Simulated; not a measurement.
# CH8AlNSi: single-point calculation

CH8AlNSi, computed with RKS PBE0-D4/def2-TZVPP.

The geometry is the product side of a reaction. The reaction was set up to form Si2–H4 and to break Al1–Si2 and N3–H4 (atoms counted from 1 in the order of the input); sticks are drawn by distance alone. The geometry comes from this level: PBE0-D4/def2-TZVP.

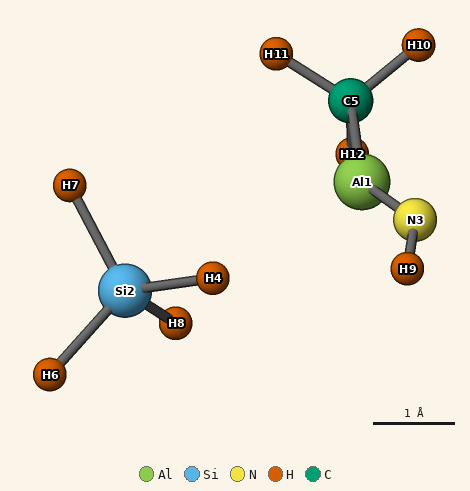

The structure as given in the input (ball-and-stick view, seen at a tilt; atoms are numbered from 1 in the order of the input). Sticks mark near contacts.

## Summary

| quantity | value |
| --- | --- |
| outcome | converged |
| total energy | −17122.4657 eV |
| mean-field energy | −17122.2658 eV |
| dispersion energy | −0.1999 eV |
| SCF solution under orbital rotations | stable |
| HOMO | −5.88 eV |
| LUMO | −1.09 eV |
| hardware | 4 threads of Intel Xeon @ 2.50GHz, 180 GiB of memory available, shared host |
| wall time | 5.5 s (CPU time 18 s) |
| peak memory | 0.61 GiB |

## The input
```yaml
crystal:
  periodic: [false, false, false]
  atoms:
    - {symbol: Al, position_ang: [-1.269614, 0.355920, -0.681016]}
    - {symbol: Si, position_ang: [1.547082, -1.345895, 0.478750]}
    - {symbol: N, position_ang: [-2.402508, -0.321588, -1.658101]}
    - {symbol: H, position_ang: [0.268282, -1.200404, -0.305239]}
    - {symbol: C, position_ang: [-0.437506, 1.745563, 0.383273]}
    - {symbol: H, position_ang: [2.042920, -2.726539, 0.273448]}
    - {symbol: H, position_ang: [2.517761, -0.348346, -0.030691]}
    - {symbol: H, position_ang: [1.244407, -1.093985, 1.907583]}
    - {symbol: H, position_ang: [-2.677744, -1.149765, -2.150849]}
    - {symbol: H, position_ang: [-1.044907, 2.652624, 0.340821]}
    - {symbol: H, position_ang: [0.560961, 1.987680, 0.012153]}
    - {symbol: H, position_ang: [-0.349232, 1.444737, 1.429769]}
basis:
  gaussian: {orbitals: def2-TZVPP}
hamiltonian: {xc: pbe0, dispersion: d4}
output: {orbitals: {seedname: orbitals}}
```

Run as:
```bash
dft run in.yaml --threads 4 --pin off --events-out ev --progress --plain --max-ram 9574MiB
```

## Log
```
Functional definition: PBE0
  name "PBE0"
  cite "Adamo & Barone, J. Chem. Phys. 110, 6158 (1999) doi:10.1063/1.478522"
  cite "Perdew, Burke & Ernzerhof, Phys. Rev. Lett. 77, 3865 (1996) doi:10.1103/PhysRevLett.77.3865"
  parent pbe
  parameter a = 0.25
  parameter kappa = 0.804
  parameter beta = 0.06672455060314922
  exchange = (1 - a)*pbe_x(kappa = kappa, mu = beta*pi^2/3) + a*exact_x
  correlation = pbe_c(beta = beta)
1398 factors; their error is unknown
mean field evaluation 1: about -17104.9302 eV, gradient 9.0e1 eV
mean field evaluation 2: about -17021.7297 eV, gradient 1.5e2 eV
mean field evaluation 4: about -17121.3803 eV, gradient 1.7e1 eV
mean field evaluation 8: about -17122.2394 eV, gradient 2.3e-1 eV
mean field evaluation 16: about -17122.2657 eV, gradient 2.4e-4 eV
mean field -17122.26572415 eV, -629.2316594741 hartree, gradient 1.9e-5 eV, S^2 0.000000; 0 other end points of the search recorded, 0 dependent functions left out
reference -17122.26576321 eV, -629.2316609093 hartree; 24, 24 occupied and 234, 234 virtual orbitals, 1398 factors
Total energy: -17122.46565869 eV, -629.2390069329 hartree
```

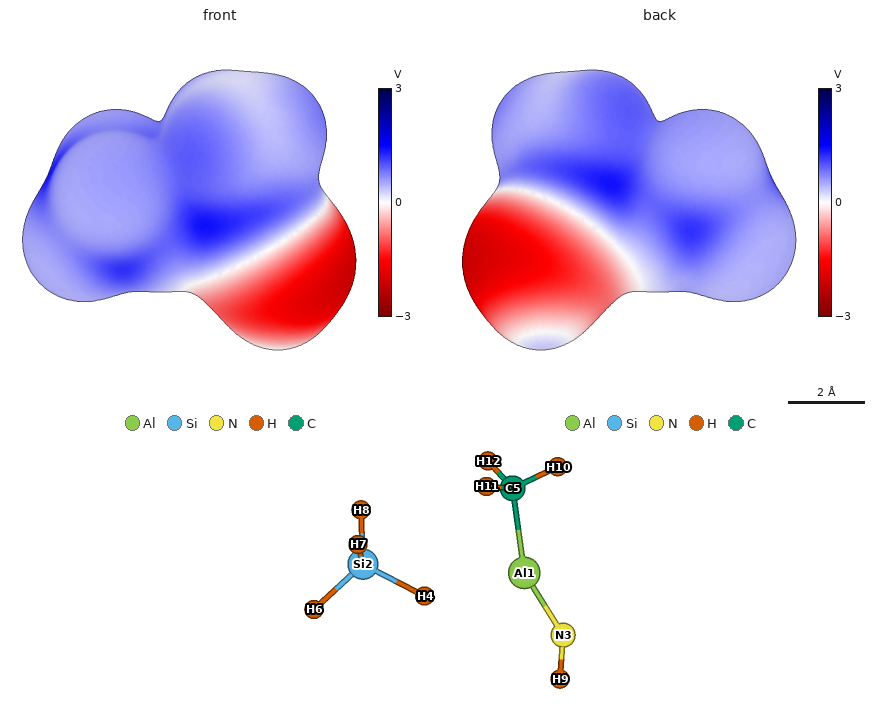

The electrostatic potential painted on the density surface at 0.001 e/bohr³, seen at a tilt and from behind; the colour scale runs from red (negative) to blue (positive). The bare structure is drawn below in the same view.

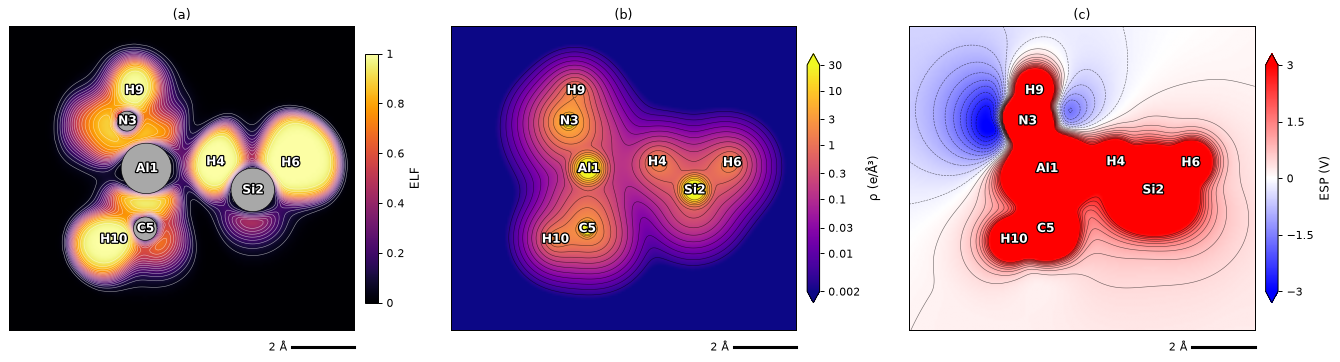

(a) ELF; (b) electron density; (c) electrostatic potential on the plane of atoms Al1, N3 and H9. Grey discs, where drawn, cover atomic cores. Atoms in the plane: Al, Si, N, H and C. Al1···H4 (2.22 Å): ρ is about 0.13 e/Å³ halfway; the ELF is only about 0.20 between them; a non-bonded, intermolecular contact. Al–N (1.64 Å): ρ at the midpoint is about 1 e/Å³; the ELF peaks at about 0.80 in the valence shell of N, 0.6 Å from its nucleus, and is about 0.45 at the midpoint. N–H (1.00 Å): ρ is about 2.9 e/Å³ halfway, with its minimum of 2.3 e/Å³ about 0.8 Å from N; the ELF climbs to about 1 towards the hydrogen, as it does in any bond to H (a covalent bond by its length).

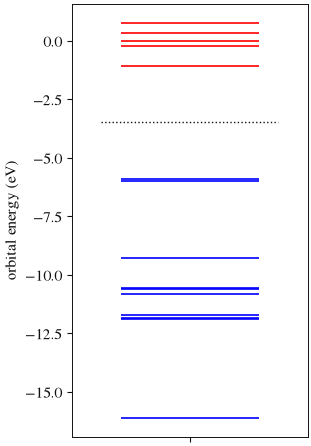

Orbital energies near the frontier; the dotted line parts filled from empty levels, and levels within 0.02 eV of each other stand side by side. Highest filled −5.88 eV, lowest empty −1.09 eV, 4.79 eV apart.
